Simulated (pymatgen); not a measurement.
# MnCoGe: X-ray and neutron lines compared

MnCoGe in the hexagonal space group P6₃/mmc; a = 4.091 Å and c = 5.144 Å (computed by DFT). The two patterns below are simulations from the same structure, for Cu Kα₁ radiation (1.5406 Å) and neutrons of 2.41 Å (without magnetic scattering). The axis d doesn’t depend on the wavelength, so lines of the same planes stand at the same place.

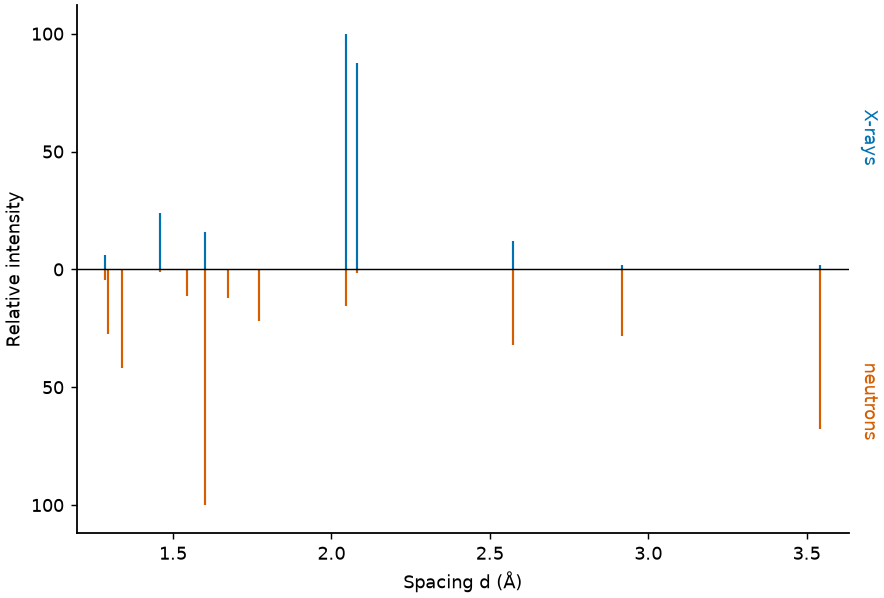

In the range that both cover, (110) (d = 2.046 Å) is the strongest line with X-rays and (112) (d = 1.601 Å) with neutrons. (112) goes from 16 % with X-rays to 100 % with neutrons. (102) goes from 88 % with X-rays to 2 % with neutrons. X-rays scatter from electrons, so Ge with 32 of them outweighs Mn with 25, and the atoms' scattering falls off towards small d. Neutrons scatter from nuclei, without such a fall-off, and with scattering lengths that have nothing to do with the number of electrons: 8.2 fm for Ge, 2.5 fm for Co and −3.7 fm for Mn. The negative sign of Mn means a phase opposite to that of the other nuclei. The X-ray pattern was computed with B factors of 0.5 to 0.6 Å², the neutron pattern with the atoms at rest. Both patterns are scaled to their strongest line in the range shown; lines under about 1 % are missing.

What the underlying runs cost (pymatgen, MnCoGe), all on 1 thread of Intel Xeon 6975P-C (Granite Rapids), shared host:

| run | wall time |
| --- | --- |
| X-ray powder pattern | 2.5 s |
| neutron powder pattern | 2.8 s |
